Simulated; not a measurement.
**Mo2N: one candidate structure**

Aim: relax Mo2N from this start, structure reported for this formula (I4_1/amd, No. 141), and see where it ends.

Computed with an electronic-structure code (DFT r2SCAN, scalar-relativistic, plane waves, PAW, unless a step's input says otherwise).

1 further run of the same task is left out (it didn't finish).

## Step 1: Starting point

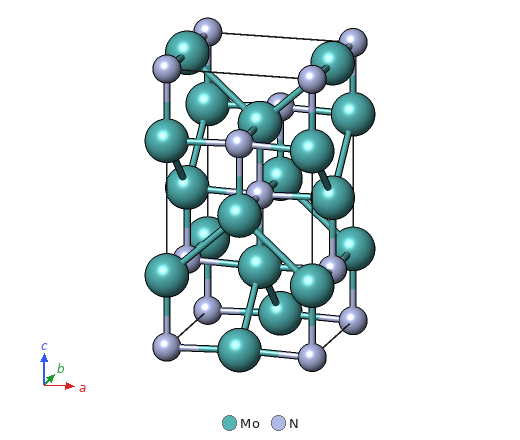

The starting structure, seen slightly off an axis (molybdenum teal, nitrogen light blue). Atoms on the faces are drawn again on the opposite ones. The cell drawn here is the conventional one.

Structure file:

```cif
data_structure
_symmetry_space_group_name_H-M 'P 1'
_symmetry_Int_Tables_number 1
_cell_length_a 4.9820
_cell_length_b 4.9820
_cell_length_c 4.9820
_cell_angle_alpha 130.139
_cell_angle_beta 130.139
_cell_angle_gamma 73.185
_cell_volume 70.56
loop_
_atom_site_label
_atom_site_type_symbol
_atom_site_fract_x
_atom_site_fract_y
_atom_site_fract_z
_atom_site_occupancy
Mo1 Mo 0.25800 0.25800 0.00000 1
Mo2 Mo 0.00800 0.50800 0.50000 1
Mo3 Mo 0.49200 0.99200 0.50000 1
Mo4 Mo 0.74200 0.74200 0.00000 1
N1 N 0.00000 0.00000 0.00000 1
N2 N 0.75000 0.25000 0.50000 1
```

## Step 2: Quick check of gap, pressure and forces

Input file input.yaml:

```yaml
crystal:
  lattice:
    - [-2.1, 2.1, 4.0]
    - [2.1, -2.1, 4.0]
    - [2.1, 2.1, -4.0]
  atoms:
    - { symbol: Mo, position: [0.258, 0.258, 0.0], spin: 1.0 }
    - { symbol: Mo, position: [0.008, 0.508, 0.5], spin: 1.0 }
    - { symbol: Mo, position: [0.492, 0.992, 0.5], spin: 1.0 }
    - { symbol: Mo, position: [0.742, 0.742, 0.0], spin: 1.0 }
    - { symbol: "N", position: [0.0, 0.0, 0.0] }
    - { symbol: "N", position: [0.75, 0.25, 0.5] }
basis:
  ecutwfc: 500
kpoints:
  mp_grid: { grid: [6, 6, 6] }
hamiltonian:
  xc: r2scan
scf:
  occupations: { method: gaussian, width: 0.1 }
  lower_state_search: "off"
output:
  forces: true
  stress: true
  eigenvalues: true
  populations: true
magnetization:
  spin_polarized: true
```

Command:

```bash
$ dft run input.yaml --threads 1 --pin off --max-ram 3072MiB --backend cpu --events-out ev --progress --plain --runs-dir out
```

Log, shortened:

```text
Warning: RAYON_NUM_THREADS=1 ignored (pool sized by the plan → 1); use --threads N
[...]
Pseudopotentials: kind: paw
Pseudopotential: Mo, paw, valence charge 14, recommended cutoff 500 eV (meta_gga), Mo.paw
Pseudopotential: N, paw, valence charge 5, recommended cutoff 500 eV (meta_gga), N.paw
Functional definition: r2SCAN
[...]
Crystal: 6 atoms, lattice volume = 70.560 Å³
Basis set: ecut = 500 eV, 1783 PW (Γ), exchange–correlation on 160×160×160 points (64 copies of the dense FFT grid, shifted against one another)
Bands: 42, of which v1, the nominal top of the filled ones, is band 33 counted from 1 (32 counted from 0)
Symmetry: 16 space group operations
Space group: I41/amd (ITA 141), of the structure as read, at distance tolerance 4.1e-5 Å
Magnetic group: BNS 141.551 (UNI 1211), of the structure as read, at distance tolerance 4.1e-5 Å
k-points: 30 of 216
[...]
WARN: the starting moments were not kept: the SCF closed with an absolute magnetisation of 1.2e-5 μB, where they sum to 4 μB in size (4 sites). That is at most 0.1 of that sum. Measured as dr2_m measures the in/out step, that magnetisation stands 2.9e-11 eV from none, at or under the [...]
--- Forces (eV/Å), atoms counted from 1 ---
  atom   1  Mo     0.00000000     0.00000000     0.45150319
  atom   2  Mo     0.00000000     0.00000000     0.45150319
  atom   3  Mo     0.00000000     0.00000000    -0.45150319
  atom   4  Mo    -0.00000000    -0.00000000    -0.45150319
  atom   5  N     -0.00000000     0.00000000     0.00000000
  atom   6  N      0.00000000     0.00000000     0.00000000
[...]
--- Stress (GPa, compression-positive) ---
        7.660520      -0.000000       0.000000
       -0.000000       7.660520      -0.000000
       -0.000000      -0.000000       7.560284
  P = ⅓ Tr σ = 7.6271 GPa (76.271 kbar)
--- Band table (eV; the first three rows and the last of 60) ---
[...]
--- Löwdin populations: 6 sites ---
  site symbol       q [e]    m [muB]
     0     Mo     13.6216     0.0000
     1     Mo     13.6216     0.0000
     2     Mo     13.6216     0.0000
     3     Mo     13.6216     0.0000
     4      N      5.5999     0.0000
     5      N      5.5999     0.0000
  spilling = 0.004756 (of n_electrons = 66.000000)
```

It took 66 s on 1 thread of Arm Neoverse V2, shared host; peak memory 0.73 GiB.

By site:

| atom | Löwdin electrons |
| --- | --- |
| Mo1 | 13.62 |
| Mo2 | 13.62 |
| Mo3 | 13.62 |
| Mo4 | 13.62 |
| N5 | 5.60 |
| N6 | 5.60 |

The Löwdin counts miss 0.31 of the 66 electrons, which the atomic orbitals do not span, so they are no charges.

Read-out: pressure 7.6 GPa, largest force 0.45 eV/Å, gap on this mesh none (metal). With stress or forces this large, a rough relaxation on a coarse mesh goes ahead of the careful one.

(Part 1 of 3 ends here.)
